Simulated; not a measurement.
# Run report: CH$_{5}$FN$_{2}$Si, molecular dynamics (part 1 of 2)

- system: CH$_{5}$FN$_{2}$Si, SMILES NC1(F)N[SiH2]1
- method: RKS BLYP-d3bj/6-31G*

The geometry comes from this level: PBE0-D4/def2-TZVP. Figures and captions count atoms from 1; the log counts them from 0 in places.

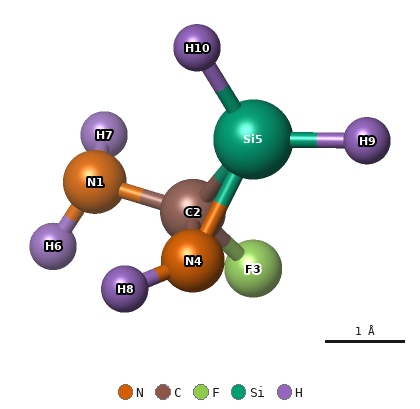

*The starting structure (ball-and-stick view, seen at a tilt; atoms are numbered from 1 in the order of the input).*

Bond lengths as drawn: C–F 1.39 Å, C–N 1.41 to 1.43 Å, C–Si 1.85 Å, H–N 1.01 to 1.02 Å, H–Si 1.48 Å and N–Si 1.72 Å.

Input
```yaml
crystal:
  periodic: [false, false, false]
  atoms:
    - {symbol: N, position_ang: [-0.804973, 1.102740, 0.596279]}
    - {symbol: C, position_ang: [-0.264887, 0.238504, -0.376355]}
    - {symbol: F, position_ang: [-0.715662, 0.547878, -1.659142]}
    - {symbol: N, position_ang: [-0.336567, -1.169044, -0.116408]}
    - {symbol: Si, position_ang: [1.314900, -0.674936, -0.089412]}
    - {symbol: H, position_ang: [-1.820301, 1.056063, 0.592928]}
    - {symbol: H, position_ang: [-0.534096, 2.061160, 0.421682]}
    - {symbol: H, position_ang: [-0.958453, -1.510457, 0.601061]}
    - {symbol: H, position_ang: [2.174769, -1.217571, -1.162081]}
    - {symbol: H, position_ang: [2.028371, -0.485538, 1.194448]}
basis:
  gaussian: {orbitals: "6-31G*"}
hamiltonian: {xc: {name: BLYP}, dispersion: d3bj}
md: {timestep: 2 fs, n_steps: 30, ensemble: nvt_nose_hoover, temperature: 300, initial_velocities: maxwell_boltzmann, seed: 396}
```

Hardware: 4 threads of Intel Xeon @ 2.50GHz, 15 GiB of memory available, shared host.

Launched with:
```bash
dft run in.yaml --threads 4 --pin off --events-out ev --progress --plain --max-ram 10444MiB
```

What the program printed
```
Functional definition: BLYP
  name "BLYP"
  cite "Becke, Phys. Rev. A 38, 3098 (1988) doi:10.1103/PhysRevA.38.3098"
  cite "Lee, Yang & Parr, Phys. Rev. B 37, 785 (1988) doi:10.1103/PhysRevB.37.785"
  parameter beta = 0.0042
  parameter a = 0.04918
  parameter b = 0.132
  parameter c = 0.2533
  parameter d = 0.349
  exchange = b88_x(beta = beta)
  correlation = lyp_c(a = a, b = b, c = c, d = d)
1077 factors; their error is unknown
mean field evaluation 1: about -14676.5919 eV, gradient 7.8e1 eV
mean field evaluation 2: about -14623.9140 eV, gradient 1.6e2 eV
mean field evaluation 4: about -14688.4185 eV, gradient 1.8e1 eV
mean field evaluation 8: about -14689.0165 eV, gradient 1.3e-1 eV
mean field evaluation 16: about -14688.9323 eV, gradient 4.4e-3 eV
mean field -14688.93234534 eV, -539.8083071753 hartree, gradient 4.5e-5 eV, S^2 0.000000; 0 other end points of the search recorded, 0 dependent functions left out
the calculation of the forces begins
reference -14688.93262777 eV, -539.8083175543 hartree; 24, 24 occupied and 65, 65 virtual orbitals, 1077 factors
md step     0: t =     0.00 fs  T =   300.0 K  F+E_penalty+E_count = -14689.35905519 eV  E_kin = 0.310224 eV  conserved = -14689.04883119 eV  (30 SCF iters)
these checks for a lower state are left out or cut short: starts, cluster_reference, orbital_swaps, neighbouring_geometries, increment
1077 factors; their error is unknown
mean field -14688.83165101 eV, -539.8046067270 hartree, gradient 1.3e-5 eV, S^2 0.000000; 0 other end points of the search recorded, 0 dependent functions left out
the calculation of the forces begins
reference -14688.83193500 eV, -539.8046171635 hartree; 24, 24 occupied and 65, 65 virtual orbitals, 1077 factors
md step     1: t =     2.00 fs  T =   232.1 K  F+E_penalty+E_count = -14689.25643285 eV  E_kin = 0.239962 eV  conserved = -14689.01647614 eV  (32 SCF iters, 3 dispersion substeps)
[... from here on the SCF iterations and repeated set-up lines of each step are left out, up to the last step ...]
md step     2: t =     4.00 fs  T =   176.1 K  F+E_penalty+E_count = -14689.20125298 eV  E_kin = 0.182133 eV  conserved = -14689.01916536 eV  (32 SCF iters, 3 dispersion substeps)
md step     3: t =     6.00 fs  T =   177.2 K  F+E_penalty+E_count = -14689.20608910 eV  E_kin = 0.183283 eV  conserved = -14689.02294561 eV  (32 SCF iters, 3 dispersion substeps)
md step     4: t =     8.00 fs  T =   219.2 K  F+E_penalty+E_count = -14689.25251926 eV  E_kin = 0.226649 eV  conserved = -14689.02618001 eV  (32 SCF iters, 3 dispersion substeps)
md step     5: t =    10.00 fs  T =   190.2 K  F+E_penalty+E_count = -14689.22425856 eV  E_kin = 0.196653 eV  conserved = -14689.02814039 eV  (32 SCF iters, 3 dispersion substeps)
md step     6: t =    12.00 fs  T =   141.9 K  F+E_penalty+E_count = -14689.15126709 eV  E_kin = 0.146730 eV  conserved = -14689.00530507 eV  (32 SCF iters, 3 dispersion substeps)
md step     7: t =    14.00 fs  T =   251.6 K  F+E_penalty+E_count = -14689.29942918 eV  E_kin = 0.260225 eV  conserved = -14689.04032960 eV  (32 SCF iters, 3 dispersion substeps)
md step     8: t =    16.00 fs  T =   224.5 K  F+E_penalty+E_count = -14689.24690750 eV  E_kin = 0.232146 eV  conserved = -14689.01635940 eV  (31 SCF iters, 3 dispersion substeps)
md step     9: t =    18.00 fs  T =   170.4 K  F+E_penalty+E_count = -14689.20484184 eV  E_kin = 0.176257 eV  conserved = -14689.03061801 eV  (32 SCF iters, 3 dispersion substeps)
md step    10: t =    20.00 fs  T =   109.1 K  F+E_penalty+E_count = -14689.11878240 eV  E_kin = 0.112784 eV  conserved = -14689.00838853 eV  (32 SCF iters, 3 dispersion substeps)
md step    11: t =    22.00 fs  T =   157.4 K  F+E_penalty+E_count = -14689.18825251 eV  E_kin = 0.162809 eV  conserved = -14689.02824580 eV  (33 SCF iters, 3 dispersion substeps)
md step    12: t =    24.00 fs  T =   158.7 K  F+E_penalty+E_count = -14689.19571336 eV  E_kin = 0.164065 eV  conserved = -14689.03500481 eV  (32 SCF iters, 3 dispersion substeps)
md step    13: t =    26.00 fs  T =   100.6 K  F+E_penalty+E_count = -14689.10358396 eV  E_kin = 0.104044 eV  conserved = -14689.00340196 eV  (32 SCF iters, 3 dispersion substeps)
md step    14: t =    28.00 fs  T =   191.8 K  F+E_penalty+E_count = -14689.22682701 eV  E_kin = 0.198374 eV  conserved = -14689.03297049 eV  (32 SCF iters, 3 dispersion substeps)
md step    15: t =    30.00 fs  T =   245.2 K  F+E_penalty+E_count = -14689.26769612 eV  E_kin = 0.253515 eV  conserved = -14689.01974553 eV  (32 SCF iters, 3 dispersion substeps)
md step    16: t =    32.00 fs  T =   262.2 K  F+E_penalty+E_count = -14689.29590512 eV  E_kin = 0.271142 eV  conserved = -14689.03159047 eV  (32 SCF iters, 3 dispersion substeps)
md step    17: t =    34.00 fs  T =   191.2 K  F+E_penalty+E_count = -14689.19601195 eV  E_kin = 0.197692 eV  conserved = -14689.00631058 eV  (32 SCF iters, 3 dispersion substeps)
md step    18: t =    36.00 fs  T =   234.6 K  F+E_penalty+E_count = -14689.26568501 eV  E_kin = 0.242601 eV  conserved = -14689.03223239 eV  (52 SCF iters, 3 dispersion substeps)
md step    19: t =    38.00 fs  T =   222.0 K  F+E_penalty+E_count = -14689.24649596 eV  E_kin = 0.229567 eV  conserved = -14689.02737127 eV  (32 SCF iters, 3 dispersion substeps)
md step    20: t =    40.00 fs  T =   141.1 K  F+E_penalty+E_count = -14689.15470532 eV  E_kin = 0.145911 eV  conserved = -14689.02031284 eV  (32 SCF iters, 3 dispersion substeps)
md step    21: t =    42.00 fs  T =   120.0 K  F+E_penalty+E_count = -14689.13209593 eV  E_kin = 0.124126 eV  conserved = -14689.02032294 eV  (32 SCF iters, 3 dispersion substeps)
md step    22: t =    44.00 fs  T =   167.8 K  F+E_penalty+E_count = -14689.17832934 eV  E_kin = 0.173490 eV  conserved = -14689.01819191 eV  (32 SCF iters, 3 dispersion substeps)
md step    23: t =    46.00 fs  T =   208.5 K  F+E_penalty+E_count = -14689.23714776 eV  E_kin = 0.215630 eV  conserved = -14689.03625480 eV  (32 SCF iters, 3 dispersion substeps)
md step    24: t =    48.00 fs  T =   133.5 K  F+E_penalty+E_count = -14689.12291442 eV  E_kin = 0.138088 eV  conserved = -14689.00087570 eV  (31 SCF iters, 3 dispersion substeps)
md step    25: t =    50.00 fs  T =   203.0 K  F+E_penalty+E_count = -14689.22361133 eV  E_kin = 0.209867 eV  conserved = -14689.03117140 eV  (32 SCF iters, 3 dispersion substeps)
md step    26: t =    52.00 fs  T =   219.2 K  F+E_penalty+E_count = -14689.22506404 eV  E_kin = 0.226680 eV  conserved = -14689.01760932 eV  (32 SCF iters, 3 dispersion substeps)
md step    27: t =    54.00 fs  T =   219.9 K  F+E_penalty+E_count = -14689.24005427 eV  E_kin = 0.227405 eV  conserved = -14689.03380985 eV  (31 SCF iters, 3 dispersion substeps)
md step    28: t =    56.00 fs  T =   172.8 K  F+E_penalty+E_count = -14689.17035626 eV  E_kin = 0.178686 eV  conserved = -14689.01461951 eV  (32 SCF iters, 3 dispersion substeps)
md step    29: t =    58.00 fs  T =   212.6 K  F+E_penalty+E_count = -14689.21237232 eV  E_kin = 0.219822 eV  conserved = -14689.01733522 eV  (32 SCF iters, 3 dispersion substeps)
these checks for a lower state are left out or cut short: starts, cluster_reference, orbital_swaps, neighbouring_geometries, increment
1077 factors; their error is unknown
mean field evaluation 256: about -14688.8841 eV, gradient 1.6e-5 eV
mean field -14688.88413587 eV, -539.8065355101 hartree, gradient 1.6e-5 eV, S^2 0.000000; 0 other end points of the search recorded, 0 dependent functions left out
the calculation of the forces begins
reference -14688.88442164 eV, -539.8065460117 hartree; 24, 24 occupied and 65, 65 virtual orbitals, 1077 factors
1077 factors; their error is unknown
mean field -14688.88413587 eV, -539.8065355101 hartree, gradient 1.6e-5 eV, S^2 0.000000; 1 other end points of the search recorded, 0 dependent functions left out
the calculation of the forces begins
reference -14688.88442164 eV, -539.8065460117 hartree; 24, 24 occupied and 65, 65 virtual orbitals, 1077 factors
md step    30: t =    60.00 fs  T =   280.2 K  F+E_penalty+E_count = -14689.30647696 eV  E_kin = 0.289787 eV  conserved = -14689.04389653 eV  (53 SCF iters, 3 dispersion substeps)
```

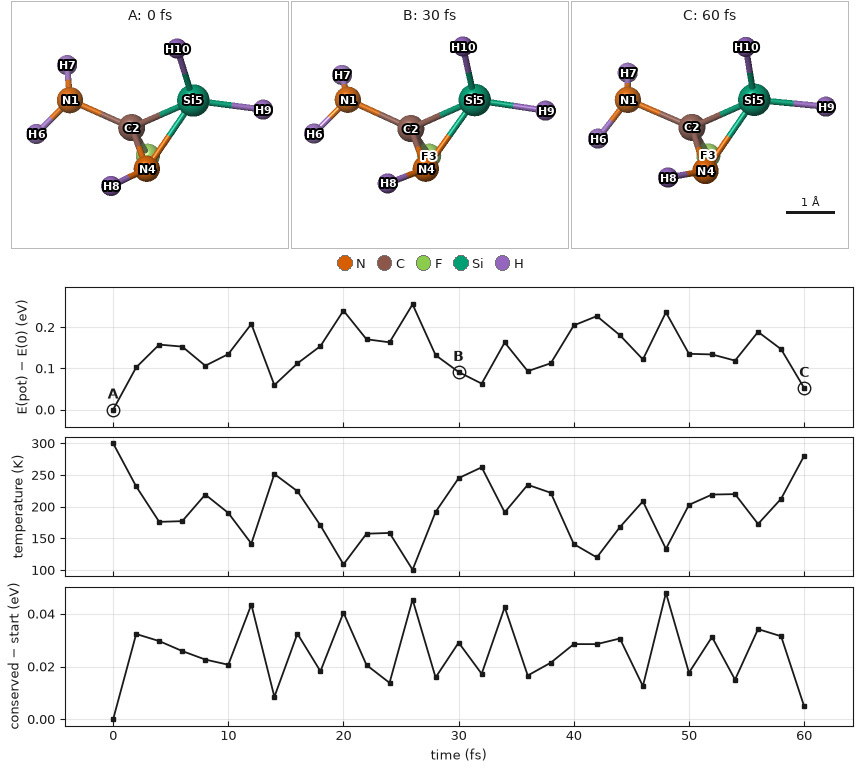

*Frames of the molecular dynamics (ball-and-stick, seen at a tilt) above the curves, on which the letters mark them.*

The trajectory kept here has 31 frames over 60 fs. The temperature starts at 300 K, ranges from 101 to 300 K and averages 202 K over the second half. The potential energy ends 0.053 eV above its first value. The conserved quantity stays within 0.048 eV. After an unweighted best fit of the last frame on the first, the root-mean-square displacement is 0.11 Å, and H10 has moved furthest (0.17 Å).

```
Total energy: -14689.30676272 eV, -539.8220667601 hartree
Atom 0 at    -0.828730     1.124618     0.625742 Å, force    -0.165566    -0.423784    -0.626267 eV/Å
Atom 1 at    -0.253791     0.223392    -0.360856 Å, force    -0.565298     0.790300    -0.301812 eV/Å
Atom 2 at    -0.716241     0.568370    -1.685816 Å, force     0.235282    -0.170959     0.380351 eV/Å
Atom 3 at    -0.385935    -1.192388    -0.110787 Å, force     0.591074    -0.242730     0.184518 eV/Å
Atom 4 at     1.341647    -0.680606    -0.089275 Å, force     0.265842    -0.361283    -1.147515 eV/Å
Atom 5 at    -1.859329     0.979009     0.541777 Å, force     0.260816     0.153017     0.174884 eV/Å
Atom 6 at    -0.671113     2.063557     0.237609 Å, force    -0.002113     0.182157     0.230755 eV/Å
Atom 7 at    -0.869434    -1.419898     0.759553 Å, force    -0.264581    -0.143798     0.140368 eV/Å
Atom 8 at     2.264814    -1.227108    -1.148107 Å, force    -0.464837     0.036624    -0.021688 eV/Å
Atom 9 at     2.174960    -0.519696     1.083922 Å, force     0.109381     0.180456     0.986406 eV/Å
Dipole moment:     0.015900     0.103833     0.358252 e Å
```

Trajectory as extended XYZ (Å, eV, eV/Å), 31 frames, from step=0 to step=30
```
10
Properties=species:S:1:pos:R:3:forces:R:3 step=0 time_fs=0.0 energy=-14689.35906 temperature=300.0
N    -0.8050    1.1027    0.5963    0.2411  -0.0364   0.9052
C    -0.2649    0.2385   -0.3764   -0.0162   0.1572   0.0145
F    -0.7157    0.5479   -1.6591   -0.2493   0.2653  -1.0202
N    -0.3366   -1.1690   -0.1164   -0.4253  -0.6901  -0.2838
Si    1.3149   -0.6749   -0.0894    1.0180   0.0347   0.0643
H    -1.8203    1.0561    0.5929   -0.5939   0.0145  -0.0548
H    -0.5341    2.0612    0.4217    0.0959   0.5648  -0.1282
H    -0.9585   -1.5105    0.6011   -0.3590  -0.2341   0.4496
H     2.1748   -1.2176   -1.1621    0.1426  -0.0988  -0.1371
H     2.0284   -0.4855    1.1944    0.1461   0.0228   0.1905
10
Properties=species:S:1:pos:R:3:forces:R:3 step=1 time_fs=2.0 energy=-14689.25643 temperature=232.1
N    -0.8076    1.1081    0.6028    1.2545  -0.0344   0.5787
C    -0.2674    0.2338   -0.3828   -0.0979   0.5799   0.4226
F    -0.7142    0.5482   -1.6638   -0.2744   0.2666  -0.9735
N    -0.3413   -1.1634   -0.1158   -1.3049  -1.6183   1.0473
Si    1.3206   -0.6748   -0.0856    1.0858  -0.5714  -1.4531
H    -1.8007    1.0264    0.6055   -1.4985   0.0093   0.0226
H    -0.5610    2.0844    0.4484    0.0517   0.1870  -0.2104
H    -0.9889   -1.5749    0.6199    0.8011   0.7009  -0.9468
H     2.1821   -1.2778   -1.2458   -0.4742   0.4367   0.9371
H     2.0049   -0.4610    1.1803    0.4568   0.0436   0.5755
10
Properties=species:S:1:pos:R:3:forces:R:3 step=2 time_fs=4.0 energy=-14689.20125 temperature=176.1
N    -0.8067    1.1133    0.6108   -0.2604   0.0453   0.3548
C    -0.2702    0.2309   -0.3879   -0.1827   0.7972   0.6786
F    -0.7132    0.5490   -1.6705   -0.2571   0.2371  -0.8429
N    -0.3497   -1.1622   -0.1123   -0.7549  -1.5565   0.8550
Si    1.3277   -0.6754   -0.0838    0.7792  -0.8082  -1.8476
H    -1.8384    0.9971    0.6189    0.2579   0.2620   0.0277
H    -0.5859    2.1147    0.4671   -0.1030  -0.4839  -0.2562
H    -0.9887   -1.6124    0.6025    0.6548   0.8429  -0.8205
H     2.1712   -1.3213   -1.2937   -0.6113   0.6698   1.3665
H     1.9988   -0.4348    1.1883    0.4775  -0.0057   0.4845
10
Properties=species:S:1:pos:R:3:forces:R:3 step=3 time_fs=6.0 energy=-14689.20609 temperature=177.2
N    -0.8065    1.1186    0.6199   -1.2350  -0.3352   0.1918
C    -0.2737    0.2305   -0.3909   -0.1874   0.7104   0.8413
F    -0.7128    0.5504   -1.6789   -0.2189   0.1977  -0.6297
N    -0.3602   -1.1653   -0.1064    1.0562  -0.2995  -0.7301
Si    1.3360   -0.6771   -0.0845    0.2903  -0.6773  -1.2826
H    -1.8662    0.9778    0.6334    1.2554   0.4280   0.0241
H    -0.6148    2.1265    0.4760   -0.0616  -0.5046  -0.3326
H    -0.9633   -1.6177    0.5537   -0.7238  -0.0209   0.6874
H     2.1369   -1.3392   -1.2892   -0.4205   0.6350   1.2602
H     2.0111   -0.4088    1.2147    0.2454  -0.1337  -0.0299
10
Properties=species:S:1:pos:R:3:forces:R:3 step=4 time_fs=8.0 energy=-14689.25252 temperature=219.2
N    -0.8098    1.1231    0.6295   -0.6889  -0.8492  -0.0094
C    -0.2777    0.2325   -0.3911   -0.1078   0.4360   0.9177
F    -0.7128    0.5521   -1.6886   -0.1819   0.1764  -0.3575
N    -0.3677   -1.1692   -0.1025    1.9575   0.5016  -1.4629
Si    1.3446   -0.6797   -0.0870   -0.4680  -0.1780  -0.0945
H    -1.8460    0.9750    0.6488    0.5362   0.2706   0.0696
H    -0.6461    2.1191    0.4722    0.1434   0.0664  -0.4078
H    -0.9657   -1.6238    0.5312   -1.3106  -0.4328   1.3305
H     2.0865   -1.3328   -1.2364    0.1203   0.2592   0.5403
H     2.0328   -0.3879    1.2401   -0.0002  -0.2502  -0.5262
10
Properties=species:S:1:pos:R:3:forces:R:3 step=5 time_fs=10.0 energy=-14689.22426 temperature=190.2
N    -0.8149    1.1252    0.6391    1.0861  -0.6768  -0.3041
C    -0.2821    0.2359   -0.3884   -0.0179   0.1310   0.8585
F    -0.7132    0.5542   -1.6990   -0.1431   0.1709  -0.0481
N    -0.3699   -1.1718   -0.1027    0.4535  -0.4112   0.0906
Si    1.3526   -0.6826   -0.0896   -1.5368   0.6661   1.4545
H    -1.8053    0.9824    0.6669   -1.3269  -0.1273   0.1485
H    -0.6719    2.1141    0.4527    0.2713   0.3075  -0.3791
H    -1.0183   -1.6465    0.5597    0.3303   0.7299  -0.2987
H     2.0407   -1.3164   -1.1630    1.0006  -0.5025  -0.8022
H     2.0544   -0.3766    1.2453   -0.1171  -0.2876  -0.7200
10
Properties=species:S:1:pos:R:3:forces:R:3 step=6 time_fs=12.0 energy=-14689.15127 temperature=141.9
N    -0.8171    1.1254    0.6478    0.8995  -0.1069  -0.5578
C    -0.2865    0.2396   -0.3829    0.0287  -0.1977   0.6181
F    -0.7139    0.5566   -1.7095   -0.0797   0.1465   0.2889
N    -0.3708   -1.1754   -0.1026   -0.2104  -0.5319   0.6836
Si    1.3585   -0.6846   -0.0902   -2.2703   1.1214   2.0461
H    -1.8153    0.9850    0.6907   -0.9819  -0.1509   0.1065
H    -0.6873    2.1209    0.4187    0.1805  -0.1621  -0.1853
H    -1.0583   -1.6412    0.5767    1.0589   1.0762  -0.9095
H     2.0331   -1.3192   -1.1202    1.4510  -0.9567  -1.5598
H     2.0716   -0.3763    1.2229   -0.0762  -0.2378  -0.5310
10
Properties=species:S:1:pos:R:3:forces:R:3 step=7 time_fs=14.0 energy=-14689.29943 temperature=251.6
N    -0.8167    1.1253    0.6550   -0.7221   0.0969  -0.6359
C    -0.2908    0.2428   -0.3754    0.0898  -0.4919   0.2407
F    -0.7148    0.5593   -1.7194   -0.0020   0.1026   0.6299
N    -0.3723   -1.1806   -0.1006    0.4761   0.3016   0.0011
Si    1.3613   -0.6851   -0.0880   -1.9433   0.4348   0.5655
H    -1.8630    0.9819    0.7186    0.8406   0.0948  -0.0736
H    -0.6958    2.1216    0.3776    0.0351  -0.4992   0.0333
H    -1.0577   -1.5947    0.5589    0.4004   0.4239  -0.1551
H     2.0811   -1.3587   -1.1371    0.7119  -0.3447  -0.6018
H     2.0859   -0.3851    1.1801    0.1133  -0.1187  -0.0041
10
Properties=species:S:1:pos:R:3:forces:R:3 step=8 time_fs=16.0 energy=-14689.24691 temperature=224.5
N    -0.8184    1.1255    0.6605   -1.1012  -0.0730  -0.6799
C    -0.2949    0.2444   -0.3671    0.2285  -0.6811  -0.1588
F    -0.7156    0.5623   -1.7281    0.0610   0.0614   0.9376
N    -0.3724   -1.1849   -0.0987    1.9003   1.3935  -1.3670
Si    1.3614   -0.6849   -0.0850   -1.3389  -0.4176  -1.1656
H    -1.8785    0.9823    0.7437    1.2744   0.1331  -0.1666
H    -0.7029    2.1031    0.3378   -0.0094  -0.2273   0.1317
H    -1.0418   -1.5320    0.5352   -1.0920  -0.6293   1.3544
H     2.1565   -1.4115   -1.1770   -0.2503   0.4309   0.5458
H     2.1046   -0.3985    1.1372    0.3276   0.0094   0.5684
```

Cost: the run behind this (10 atoms in its input) needed 28 s (wall time) on 4 threads of Intel Xeon Platinum 8259CL. The machine was shared, and the program was a development build.
